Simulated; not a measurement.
# Si₂W: what the fields show

Input file:

```
crystal:
  lattice:
    - [-1.5919705135, 1.5919705135, 4.0464706513]
    - [1.5919705135, -1.5919705135, 4.0464706513]
    - [1.5919705135, 1.5919705135, -4.0464706513]
  atoms:
    - { symbol: Si, position: [0.3345726944, 0.3345726944, 0.0] }
    - { symbol: Si, position: [0.6654273056, 0.6654273056, 0.0] }
    - { symbol: W, position: [0.0, 0.0, 0.0] }
basis:
  ecutwfc: 420
kpoints:
  mp_grid: { grid: [18, 18, 18] }
hamiltonian:
  xc: pbe
  pseudopotentials: { kind: paw, paw: { folder: soft_1 } }
scf:
  occupations: { method: gaussian, width: 0.15 }
output:
  forces: true
  stress: true
  eigenvalues: true
  write_density: true
  write_potential: true
  elf: true
  volumetric_format: npy
```

Run with:

```sh
dft run input.yaml --threads 2 --pin off --max-ram 4096MiB --backend cpu --events-out ev --progress --plain --runs-dir out
```

Below, planes, directions and counts refer to the conventional cell (a = 3.18 Å, b = 3.18 Å, c = 8.09 Å, α = 90.00°, β = 90.00°, γ = 90.00°).

Space group I4/mmm; changed on purpose from its base cell (shift of Si1 along [0 0 1], its symmetry partners moved alike: +0.000 A in the relaxed cell; c/a of the conventional cell at fixed volume 2.5418); PAW files of the earlier set (soft_1).

Level of theory: DFT PBE, scalar-relativistic, plane waves, PAW.

Core electrons are frozen (PAW), and the valence fields are smoothed inside the atomic spheres.

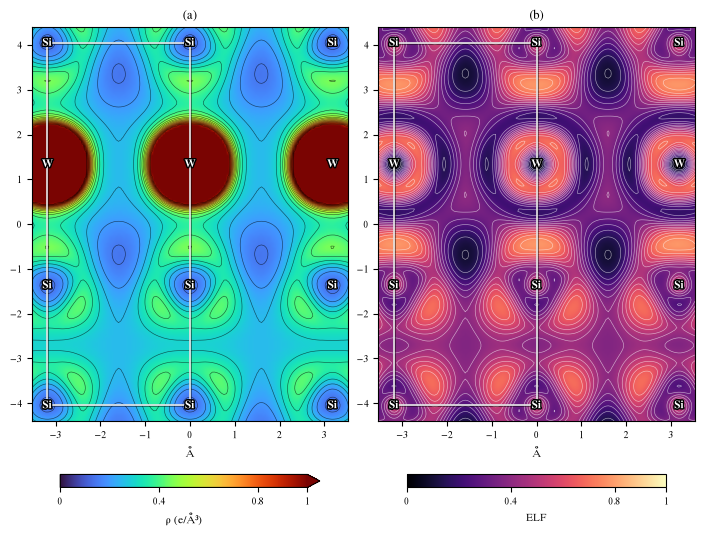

Figure 1. (a) valence charge density (pseudo); (b) ELF on the (010) plane of the conventional cell.

What does the map show?

Answer.
- Atoms in the plane: Si and W.
- Si–W (2.71 Å): ρ is about 0.37 e/Å³ halfway; the ELF peaks at about 0.80 in the valence shell of Si, 0.9 Å from its nucleus, and is about 0.40 at the midpoint.
- Between the atoms the lowest density in this plane is 0.14 e/Å³.
- The features right at W lie inside the PAW spheres, where the map follows smoothed inner orbitals and isn't to be read closely.

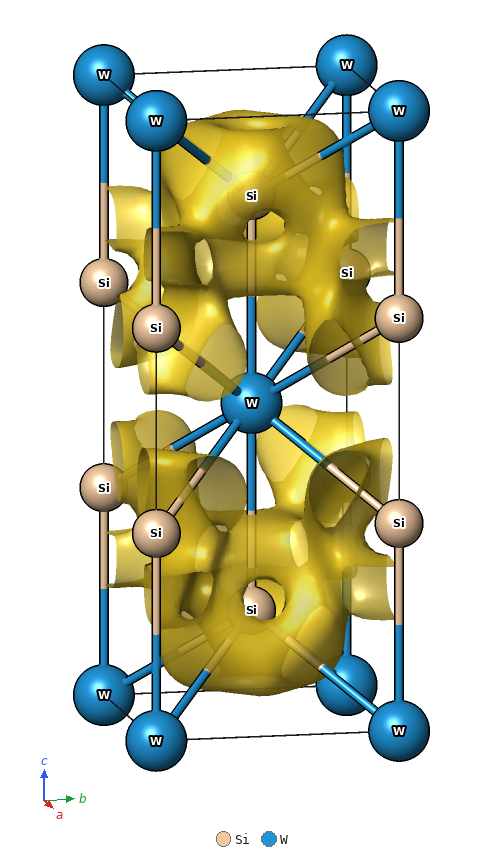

Figure 2. Isosurface of the ELF at 0.55 (yellow), seen slightly off an axis. Only the valence region is drawn (cores and ρ < 0.01 e/Å³ removed). Sticks mark near contacts.

Identify the bonds, lone pairs and shells in this picture.

Answer. The surface consists of sheets that run through the cell in two directions, counted in one cell of 6 atoms. Regions shared between cells count once. Profiles from the grid: Si–W (2.62 Å): the ELF peaks at about 0.75 in the valence shell of Si, 0.9 Å from its nucleus, and is about 0.45 at the midpoint.

Does the calculation make it a metal, or give it a gap?

Answer. It is gapless in this calculation (a metal or semimetal).

The PBE single point behind this (3 atoms in its input) needed 21 s of wall time on 2 threads of Arm Neoverse N1, with a peak memory of 0.52 GiB. The host was shared, and the program was a development build.
